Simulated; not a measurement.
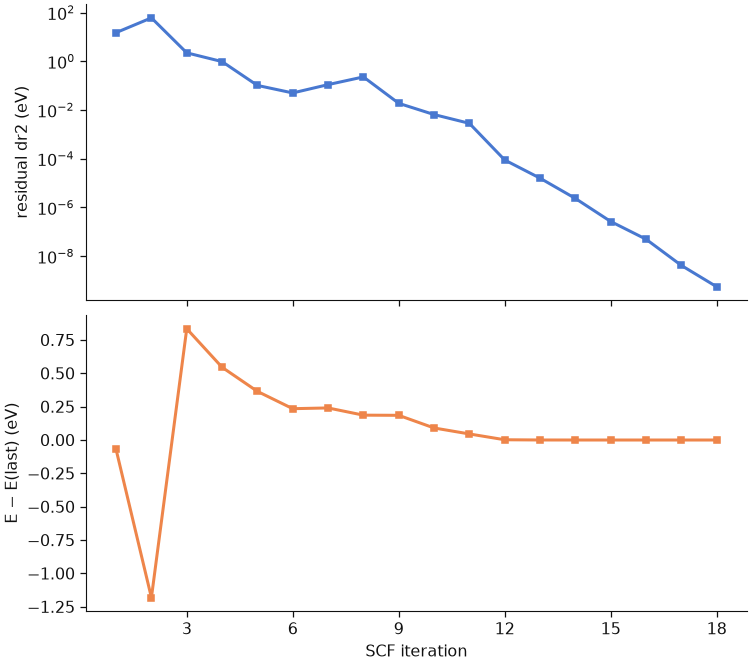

The plot shows the SCF iterations of a calculation: density residual dr2, Harris–Foulkes energy less its last value.

La2NiO4 (7 atoms in the cell), run with an electronic-structure code.

```
crystal:
  lattice:
    - [-1.96385842, 1.96385842, 6.4477229]
    - [1.96385842, -1.96385842, 6.4477229]
    - [1.96385842, 1.96385842, -6.4477229]
  atoms:
    - { symbol: La, position: [0.3618, 0.3618, 0.0] }
    - { symbol: La, position: [0.6382, 0.6382, 0.0] }
    - { symbol: Ni, position: [0.0, 0.0, 0.0], spin: 1.6, spin_axis: [0, 0, 1] }
    - { symbol: O, position: [0.5, 0.0, 0.5] }
    - { symbol: O, position: [0.0, 0.5, 0.5] }
    - { symbol: O, position: [0.175, 0.175, 0.0] }
    - { symbol: O, position: [0.825, 0.825, 0.0] }
kpoints:
  mp_grid: { grid: [6, 6, 6], shift: [0, 0, 0] }
magnetization:
  noncollinear: true
  spin_orbit: true
scf:
  occupations: { method: cold, width: 0.01 }
  mixing: { preconditioner: none }
hamiltonian:
  pseudopotentials: { kind: paw_fr }
  xc: r2scan
basis:
  ecutwfc: 500
output:
  forces: true
  stress: true
  eigenvalues: true
```

Launched with:
```bash
dft run input.yaml --threads 1 --pin off --max-ram 2560MiB --backend cpu --events-out ev --progress --plain --runs-dir out
```

### Was self-consistency reached?

Converged, in 18 iterations. The residual falls unevenly and jumps up by a factor of two or more 3 times on the way down. The program keeps the magnetisation out of the quasi-Newton mixer until iteration 8 and then restarts the mixer with it.

The run behind this (7 atoms in its input) took 5.4 min on one thread of Intel Xeon 6975P-C (Granite Rapids), with a peak memory of 1.3 GiB. The host was shared, and the program was a development build.
